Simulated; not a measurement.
**Sn3GeSe4: a closer look at a trial structure**

The task, for Sn3GeSe4: compute bands, density of states and charges, repeat the electronic structure at other levels of theory and fit an equation of state.

Program: an electronic-structure code. Level of theory: DFT PBE, scalar-relativistic, plane waves, PAW, unless a step names another level. These are calculated values, not measurements.

2 further runs of the same task are left out: 1 that didn't finish, 1 set aside as unsound or not needed.

**1. The structure to begin with**

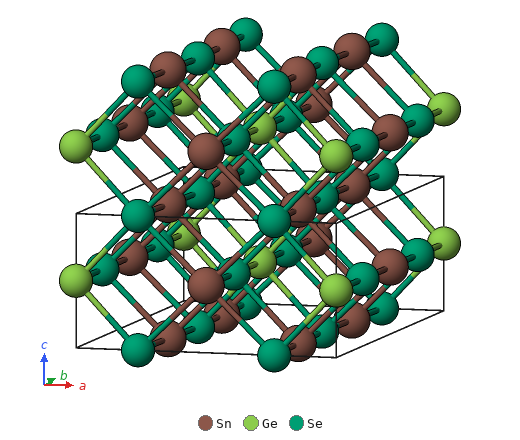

The starting structure, seen slightly off an axis (tin brown, germanium green, selenium teal). 1×1×2 cells are drawn. Atoms on the faces are drawn again on the opposite ones. The cell drawn here is the conventional one.

As a file:

```cif
data_structure
_symmetry_space_group_name_H-M 'Cmmm'
_symmetry_Int_Tables_number 65
_cell_length_a 8.4445
_cell_length_b 11.9345
_cell_length_c 4.2168
_cell_angle_alpha 90.000
_cell_angle_beta 90.000
_cell_angle_gamma 90.000
_cell_volume 424.97
loop_
_atom_site_label
_atom_site_type_symbol
_atom_site_symmetry_multiplicity
_atom_site_Wyckoff_symbol
_atom_site_fract_x
_atom_site_fract_y
_atom_site_fract_z
_atom_site_occupancy
Sn1 Sn 4 e 0.25000 0.25000 0.00000 1
Sn2 Sn 2 c 0.50000 0.00000 0.50000 1
Ge1 Ge 2 d 0.00000 0.00000 0.50000 1
Se1 Se 4 g 0.76169 0.00000 0.00000 1
Se2 Se 4 j 0.50000 0.74415 0.50000 1
```

The cell was relaxed beforehand at this level, from a generated guess; it needn't be the stable form of this composition. At a tolerance of 0.05 Å it has space group Cmmm (No. 65); it has 26.56 Å³/atom, an uncorrected energy of -0.36 eV/atom over the elements.

**2. Bands, states and charges**

File input.yaml:

```yaml
crystal:
  lattice:
    - [4.2222483647, -5.9672334615, 0.0]
    - [4.2222483647, 5.9672334615, 0.0]
    - [0.0, 0.0, 4.2168134049]
  atoms:
    - { symbol: Sn, position: [0.0, 0.5, 0.0] }
    - { symbol: Sn, position: [0.5, 0.0, 0.0] }
    - { symbol: Sn, position: [0.5, 0.5, 0.5] }
    - { symbol: Ge, position: [0.0, 0.0, 0.5] }
    - { symbol: Se, position: [0.7616905033, 0.7616905033, 0.0] }
    - { symbol: Se, position: [0.2383094967, 0.2383094967, 0.0] }
    - { symbol: Se, position: [0.7558479086, 0.2441520914, 0.5] }
    - { symbol: Se, position: [0.2441520914, 0.7558479086, 0.5] }
basis:
  ecutwfc: 420
kpoints:
  mp_grid: { grid: [6, 6, 10] }
  band_path:
    path:
      - [[0.0, 0.0, 0.0], [-0.5, 0.5, 0.0], [-0.3751646, 0.6248354, 0.0]]
      - [[0.3751646, 0.3751646, 0.0], [0.0, 0.0, 0.0], [0.0, 0.0, 0.5], [0.3751646, 0.3751646, 0.5]]
      - [[-0.3751646, 0.6248354, 0.5], [-0.5, 0.5, 0.5], [-0.5, 0.5, 0.0]]
      - [[0.0, 0.0, 0.0], [0.0, 0.5, 0.0], [0.0, 0.5, 0.5], [0.0, 0.0, 0.5], [-0.5, 0.5, 0.5]]
    npoints: 14
hamiltonian:
  xc: pbe
scf:
  occupations: { method: gaussian, width: 0.1 }
  n_extra_bands: 20
output:
  forces: true
  stress: true
  eigenvalues: true
  populations: true
  dos: { projected: true, de: 0.02, nscf_kmesh: { grid: [8, 8, 12] } }
  bader: true
  write_density: true
  write_potential: true
  elf: true
  volumetric_format: npy
```

Started as:

```sh
$ dft run input.yaml --threads 1 --pin off --max-ram 2560MiB --backend cpu --events-out ev --progress --plain --runs-dir out
```

The program printed:

```text
Warning: RAYON_NUM_THREADS=1 ignored (pool sized by the plan → 1); use --threads N
scf.n_extra_bands = 20 over 60 filled bands (N_el = 120.0): the run solves 80 bands
Engine: dft, aarch64-unknown-linux-gnu
Pseudopotentials: kind: paw
Pseudopotential: Sn, paw, valence charge 14, recommended cutoff 420 eV (normal), Sn.paw
Pseudopotential: Ge, paw, valence charge 14, recommended cutoff 420 eV (normal), Ge.paw
Pseudopotential: Se, paw, valence charge 16, recommended cutoff 420 eV (normal), Se.paw
Functional definition: PBE
  parameter kappa = 0.804
  parameter beta = 0.06672455060314922
  exchange = pbe_x(kappa = kappa, mu = beta*pi^2/3)
  correlation = pbe_c(beta = beta)
Crystal: 8 atoms, lattice volume = 212.486 Å³
Basis set: ecut = 420 eV, 4183 PW (Γ), exchange–correlation on 100×100×60 points (8 copies of the dense FFT grid, shifted against one another)
Bands: 80, of which v1, the nominal top of the filled ones, is band 60 counted from 1 (59 counted from 0)
Symmetry: 8 space group operations
Space group: Cmmm (ITA 65), of the structure as read, at distance tolerance 6.0e-5 Å
k-points: 78 of 360
Non-local potential: Sn, projectors of the file, l = 0: 2, l = 1: 2, l = 2: 2, l = 3: 2
Non-local potential: Ge, projectors of the file, l = 0: 2, l = 1: 2, l = 2: 3, l = 3: 1
Non-local potential: Se, projectors of the file, l = 0: 2, l = 1: 2, l = 2: 3, l = 3: 1
PAW form: soft (Blöchl's): semilocal exchange-correlation on the pseudo side does not see the compensation charge
PAW one-centre angular grid: Sn, 590 points (default); XC on 64 Gauss nodes
PAW one-centre angular grid: Ge, 590 points (default); XC on 64 Gauss nodes
PAW one-centre angular grid: Se, 590 points (default); XC on 64 Gauss nodes
Initial density: superposition of atomic densities (neutral atoms: chi_scale 0, normalization atom), corrected by the library's trained network
Initial wavefunctions: pseudopotential atomic-orbital guess
Functional: x = pbe(κ = 0.804, μ = 0.2195149727645171), c = pbe(β = 0.06672455060314922)
SCF iter   1: F=—  HF=-44246.856198 eV  |F-HF|=—  |Δ(HF+E_count)|=         —  Δρ=1.15e-3  dr2=9.72e-3  ethr=1.77e-3  ⟨swp⟩=7.1  Hψ=25291  notcnv=0  defer=276
preconditioner: auto → Kerker (q_TF=auto, 2.480 Å⁻¹)  [metal: Δε(μ)=0.025 eV  Ē_g=10.370 eV  σ=0.100 eV  W_gap=0.14  n_scr=56 (ndim 8)  ℏωp=16.1 eV  f_vac=0.015  D(μ)=0.21/eV (n_scr^D=0)]
SCF iter   2: F=—  HF=-44246.852831 eV  |F-HF|=—  |Δ(HF+E_count)|=   3.37e-3  Δρ=7.95e-4  dr2=4.73e-3  ethr=8.10e-6  ⟨swp⟩=2.5  Hψ=10999  notcnv=0  defer=304
preconditioner: auto → Resta (q_TF=auto, 2.480 Å⁻¹)  ε∞=3.4  [insulator: Δε(μ)=0.246 eV  Ē_g=10.366 eV  σ=0.100 eV  W_gap=0.51  n_scr=56 (ndim 8)  ℏωp=16.1 eV  f_vac=0.015  D(μ)=0.21/eV (n_scr^D=0)  ε∞_Penn≈3.4]
SCF iter   3: F=—  HF=-44246.851854 eV  |F-HF|=—  |Δ(HF+E_count)|=   9.77e-4  Δρ=3.13e-4  dr2=3.64e-4  ethr=3.94e-6  ⟨swp⟩=2.5  Hψ=9132  notcnv=0  defer=304
SCF iter   4: F=—  HF=-44246.851665 eV  |F-HF|=—  |Δ(HF+E_count)|=   1.88e-4  Δρ=1.65e-4  dr2=6.36e-5  ethr=3.03e-7  ⟨swp⟩=2.0  Hψ=9806  notcnv=0  defer=304
SCF iter   5: F=—  HF=-44246.851695 eV  |F-HF|=—  |Δ(HF+E_count)|=   2.93e-5  Δρ=4.96e-5  dr2=8.57e-6  ethr=5.30e-8  ⟨swp⟩=2.0  Hψ=9075  notcnv=0  defer=304
SCF iter   6: F=—  HF=-44246.851692 eV  |F-HF|=—  |Δ(HF+E_count)|=   2.20e-6  Δρ=1.68e-5  dr2=7.36e-7  ethr=7.14e-9  ⟨swp⟩=2.0  Hψ=9820  notcnv=0  defer=304
SCF iter   7: F=—  HF=-44246.851693 eV  |F-HF|=—  |Δ(HF+E_count)|=   3.06e-7  Δρ=5.72e-6  dr2=1.09e-7  ethr=6.14e-10  ⟨swp⟩=2.0  Hψ=9807  notcnv=0  defer=304
SCF iter   8: F=-44246.851693 eV  HF=-44246.851693 eV  |F-HF|=3.41e-9  |Δ(HF+E_count)|=   1.40e-8  Δρ=2.53e-6  dr2=1.29e-8  ethr=8.33e-11  ⟨swp⟩=16.3  Hψ=50074  notcnv=0
SCF 1 converged in 8 iterations: F = -44246.851693 eV  dr2 = 1.29e-8
NSCF: frozen V_eff on 158 k-points
NSCF: frozen V_eff on 147 k-points
SCF converged after 8 iterations
Free energy (F): -44246.851693 eV
Harris-Foulkes:  -44246.851693 eV  (|F-HF|=3.41e-9)
Internal energy: -44246.850553 eV  (E = F + TS)
E sigma→0 (E₀):  -44246.851123 eV
Entropy (-TS):   -0.001140 eV (-0.142 meV/atom)
Fermi energy:    8.971583 eV
--- Per-component energies (eV) ---
  E_band       = -1967.786824
  E_kinetic    = 1134.699735
  E_local      = -14730.273076  (includes V_loc(G=0)·N_el)
  E_nonlocal   = -2068.386850
  E_hartree    = 7457.753652
  E_xc         = -1641.333696
  E_vxc        = -745.348697  (∫ρ·V_xc dr)
  E_paw        = -22056.875783  (= ΣΔE_a)
  E_vpaw       = -473.984286  (= ΣTr[D̂ρ^β])
  E_aug_tail   = -0.002140  (compensation charges beyond the density's cutoff)
  E_ewald      = -12342.432394
  E_smearing   = -0.001140  (= −TS)
  E_closure    = 0.000000  (closes the sum)
  Σ components = -44246.851693   (vs F -44246.851693, Δ=0.00e0)
--- Forces (eV/Å), atoms counted from 1 ---
  atom   1  Sn     0.00000000     0.00000000     0.00000000
  atom   2  Sn     0.00000000     0.00000000     0.00000000
  atom   3  Sn    -0.00000000     0.00000000     0.00000000
  atom   4  Ge     0.00000000     0.00000000     0.00000000
  atom   5  Se    -0.00000077     0.00000000     0.00000000
  atom   6  Se     0.00000077     0.00000000     0.00000000
  atom   7  Se     0.00000000    -0.00015165     0.00000000
  atom   8  Se     0.00000000     0.00015165     0.00000000
  max |Σ_I F_I| component: 2.71e-20 eV/Å
--- Stress (GPa, compression-positive) ---
       -0.002339       0.000000       0.000000
        0.000000      -0.000309       0.000000
        0.000000       0.000000      -0.000664
  P = ⅓ Tr σ = -0.0011 GPa (-0.011 kbar)
--- Band table (eV; the first three rows and the last of 78) ---
  k-point 0: bands = ["-38.8162", "-38.8162", "-38.8150", "-38.8149", "-38.8126", "-38.8126", "-38.8119", "-38.8119", "-38.8119", "-38.8119", "-38.8024", "-38.8024", "-38.8002", "-38.8002", "-38.8000", "-38.8000", "-38.7995", "-38.7995", "-38.7978", "-38.7977", "-16.2528", "-16.2508", "-16.2504", "-16.2504", "-16.2489", "-12.8977", "-12.8861", "-12.8852", "-12.8847", "-12.8833", "-12.6720", "-12.6653", "-12.6627", "-12.6616", "-12.6533", "-12.6519", "-12.6492", "-12.6475", "-12.6467", "-12.6454", "-5.0524", "-4.0707", "-4.0236", "-3.7812", "0.3394", "0.7918", "2.5049", "3.3824", "3.7259", "5.2384", "5.2491", "6.7306", "6.7315", "6.7317", "6.9664", "6.9760", "6.9883", "7.0030", "8.8619", "8.8932", "8.9289", "9.6412", "9.8415", "9.9572", "10.1154", "10.2275", "11.9859", "12.9985", "13.0148", "13.0340", "14.2375", "14.2400", "14.8303", "14.8358", "14.8448", "14.9479", "17.1099", "17.1108", "17.3326", "17.3499"]
  k-point 1: bands = ["-38.8162", "-38.8162", "-38.8150", "-38.8149", "-38.8126", "-38.8125", "-38.8119", "-38.8119", "-38.8119", "-38.8119", "-38.8024", "-38.8024", "-38.8002", "-38.8002", "-38.8000", "-38.8000", "-38.7995", "-38.7995", "-38.7978", "-38.7977", "-16.2527", "-16.2509", "-16.2504", "-16.2502", "-16.2490", "-12.8964", "-12.8862", "-12.8857", "-12.8851", "-12.8833", "-12.6712", "-12.6640", "-12.6632", "-12.6617", "-12.6541", "-12.6518", "-12.6491", "-12.6480", "-12.6472", "-12.6450", "-5.0027", "-4.0414", "-3.9984", "-3.7746", "0.3903", "0.8647", "2.3039", "3.4430", "3.4496", "5.3279", "5.4803", "6.3964", "6.4440", "6.6695", "6.7631", "6.7898", "6.7990", "6.9977", "8.2958", "8.8227", "9.2300", "9.3817", "10.3446", "10.3508", "10.7169", "11.2909", "12.2173", "12.5047", "12.5403", "12.9784", "13.8257", "13.9692", "14.6992", "14.8979", "14.9092", "15.1780", "17.0099", "17.0392", "17.3236", "17.7575"]
  k-point 2: bands = ["-38.8162", "-38.8162", "-38.8150", "-38.8149", "-38.8126", "-38.8125", "-38.8119", "-38.8119", "-38.8119", "-38.8119", "-38.8024", "-38.8024", "-38.8002", "-38.8002", "-38.8000", "-38.8000", "-38.7995", "-38.7995", "-38.7977", "-38.7976", "-16.2524", "-16.2515", "-16.2504", "-16.2497", "-16.2491", "-12.8933", "-12.8888", "-12.8860", "-12.8844", "-12.8831", "-12.6696", "-12.6676", "-12.6610", "-12.6589", "-12.6562", "-12.6512", "-12.6492", "-12.6488", "-12.6484", "-12.6438", "-4.8588", "-3.9625", "-3.9308", "-3.7677", "0.5212", "1.0785", "1.9031", "2.8463", "3.6481", "5.5231", "5.5268", "5.6094", "5.9680", "6.1257", "6.1496", "6.3862", "6.9382", "7.5458", "7.9209", "8.3025", "9.5427", "9.8876", "11.2258", "11.4547", "11.4652", "11.6705", "11.8547", "12.5125", "12.5484", "12.8592", "12.9377", "13.8346", "14.4558", "14.8648", "15.1458", "15.9967", "16.4192", "16.4353", "17.1127", "17.1881"]
  k-point 77: bands = ["-38.8162", "-38.8162", "-38.8149", "-38.8148", "-38.8126", "-38.8125", "-38.8120", "-38.8120", "-38.8119", "-38.8119", "-38.8024", "-38.8023", "-38.8002", "-38.8002", "-38.8000", "-38.8000", "-38.7996", "-38.7995", "-38.7977", "-38.7976", "-16.2528", "-16.2520", "-16.2503", "-16.2496", "-16.2480", "-12.8962", "-12.8889", "-12.8887", "-12.8831", "-12.8781", "-12.6784", "-12.6648", "-12.6617", "-12.6574", "-12.6527", "-12.6525", "-12.6510", "-12.6484", "-12.6456", "-12.6382", "-4.0680", "-4.0328", "-3.7921", "-3.7704", "0.2737", "0.7952", "2.3149", "2.9534", "3.3802", "3.3828", "5.2317", "5.2377", "5.2515", "5.2575", "6.9558", "6.9864", "6.9907", "7.0162", "8.8371", "8.9051", "8.9532", "9.6034", "9.8228", "9.9613", "10.1213", "10.2151", "11.9811", "12.0042", "13.8511", "14.0286", "14.0901", "14.4552", "14.9747", "14.9914", "17.3185", "17.3430", "19.0076", "19.1318", "19.2446", "19.2562"]
--- Löwdin populations: 8 sites ---
  site symbol       q [e]
     0     Sn     13.6351
     1     Sn     13.6351
     2     Sn     13.6100
     3     Ge     13.7852
     4     Se     16.2731
     5     Se     16.2731
     6     Se     16.2844
     7     Se     16.2844
  spilling = 0.001829 (of n_electrons = 120.000000)
--- Bader charges: 8 sites ---
  site symbol  charge [e]  shift [e]
     0     Sn      0.8723     0.0000
     1     Sn      0.8723     0.0000
     2     Sn      0.8611     0.0000
     3     Ge      0.6817     0.0000
     4     Se     -0.8096     0.0000
     5     Se     -0.8096     0.0000
     6     Se     -0.8342     0.0000
     7     Se     -0.8342     0.0000
  estimated error of the sums over rays = 2.3e-4 e
```

Wall time 5.7 min (1 thread of Arm Neoverse V2, shared host); peak memory 1.7 GiB.

Per atom:

```tsv
atom	Löwdin electrons	Bader charge (e)	Bader volume (Å³)
Sn1	13.64	+0.87	23.7
Sn2	13.64	+0.87	23.7
Sn3	13.61	+0.86	25.0
Ge4	13.79	+0.68	20.3
Se5	16.27	-0.81	30.1
Se6	16.27	-0.81	30.1
Se7	16.28	-0.83	29.8
Se8	16.28	-0.83	29.8
```

The Löwdin counts miss 0.22 of the 120 electrons, which the atomic orbitals do not span, so they are no charges.

bands.tsv at the labelled points (eV, zero at the Fermi level; the bands nearest the Fermi level):

| point | band 57 | band 58 | band 59 | band 60 | band 61 | band 62 | band 63 | band 64 |
| --- | --- | --- | --- | --- | --- | --- | --- | --- |
| Γ | -1.98 | -1.97 | -0.11 | -0.08 | -0.04 | 0.67 | 0.87 | 0.99 |
| Y | -2.00 | -1.70 | -0.97 | -0.64 | 1.06 | 1.14 | 1.33 | 1.76 |
| C0 | -1.83 | -1.70 | -1.47 | -0.31 | 0.79 | 1.43 | 1.60 | 1.93 |
| Σ0 | -1.83 | -1.70 | -1.47 | -0.31 | 0.79 | 1.43 | 1.60 | 1.93 |
| Γ | -1.98 | -1.97 | -0.11 | -0.08 | -0.04 | 0.67 | 0.87 | 0.99 |
| Z | -1.14 | -0.91 | -0.77 | -0.64 | 1.03 | 1.08 | 1.16 | 1.31 |
| A0 | -2.31 | -2.29 | -0.82 | -0.35 | 0.38 | 0.56 | 1.53 | 1.59 |
| E0 | -2.31 | -2.29 | -0.82 | -0.35 | 0.38 | 0.56 | 1.53 | 1.59 |
| T | -1.98 | -1.96 | -0.13 | -0.07 | -0.02 | 0.63 | 0.85 | 0.99 |
| Y | -2.00 | -1.70 | -0.97 | -0.64 | 1.06 | 1.14 | 1.33 | 1.76 |
| Γ | -1.98 | -1.97 | -0.11 | -0.08 | -0.04 | 0.67 | 0.87 | 0.99 |
| S | -2.13 | -2.11 | -1.29 | -0.89 | 1.88 | 2.02 | 2.03 | 2.05 |
| R | -2.54 | -2.44 | -2.31 | -2.05 | 2.52 | 2.61 | 2.61 | 2.69 |
| Z | -1.14 | -0.91 | -0.77 | -0.64 | 1.03 | 1.08 | 1.16 | 1.31 |
| T | -1.98 | -1.96 | -0.13 | -0.07 | -0.02 | 0.63 | 0.85 | 0.99 |

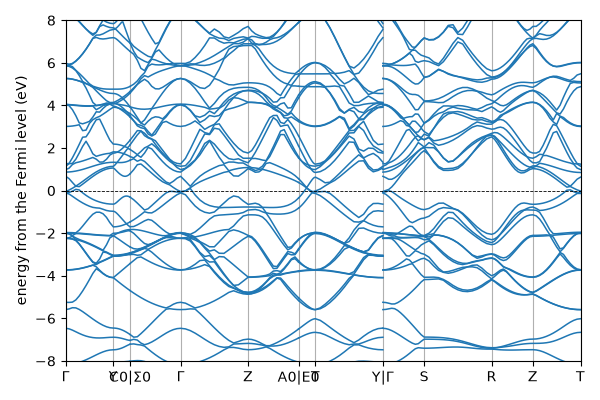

Bands along the path. Deeper bands lie below the window drawn.

States per cell in windows of 1 eV, from dos.tsv and pdos.tsv (zero at the Fermi level):

```csv
from,to,total,Sn 5s,Sn 5p,Ge 4p,Se 4p
-8,-7,4.27,2.68,0.08,0.03,1.16
-7,-6,1.47,0.87,0.03,0.00,0.32
-6,-5,0.91,0.09,0.26,0.08,0.44
-5,-4,3.58,0.11,0.94,0.37,2.09
-4,-3,6.57,0.16,1.38,0.55,4.34
-3,-2,6.90,0.22,0.94,0.32,5.20
-2,-1,3.96,0.54,0.50,0.18,2.44
-1,0,2.17,0.46,0.31,0.09,1.19
0,1,2.18,0.04,1.05,0.57,0.23
1,2,5.34,0.08,2.95,1.13,0.73
2,3,4.65,0.08,2.47,0.64,1.08
3,4,7.25,0.07,2.90,0.94,1.75
4,5,4.92,0.03,1.80,0.55,1.36
5,6,3.89,0.01,0.91,0.14,0.61
```

A further 90 or so states lie below the table's range.

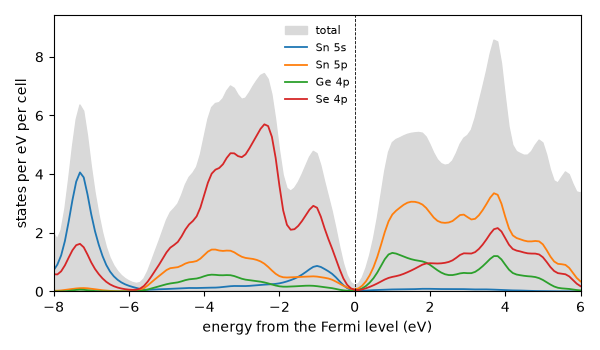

Total and projected density of states, smoothed over about 0.40 eV.

The maps below are laid out on this run's own conventional cell (a, b, c = 8.444, 11.934, 4.217 Å).

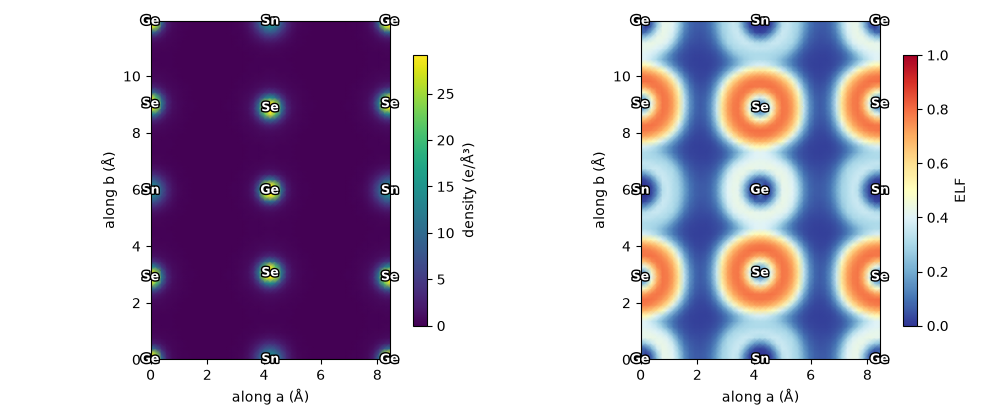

Density (left) and ELF (right) in a lattice plane of the grid's cell (edges 8.44 and 11.93 Å, at 0.500 of the third edge), which holds Sn and Ge and Se. Only atoms in the plane are labelled; the density scale stops at 29.16 e/Å³. Both are smooth fields of the valence electrons: close to the nuclei they are not physical.

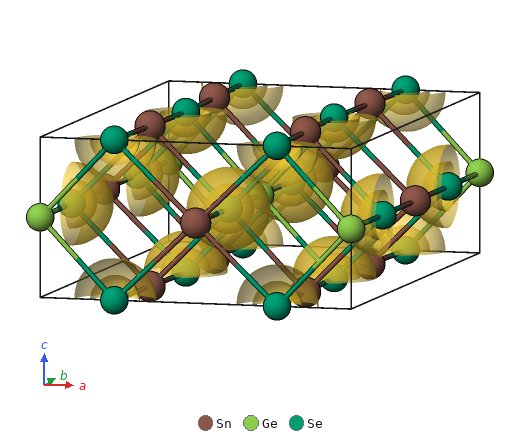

Surface of ELF = 0.74, drawn in one cell.

The highest ELF values outside the cores: 0.80 in the shell around Se, 0.9 Å from Se.

[end of part 1 of 4]
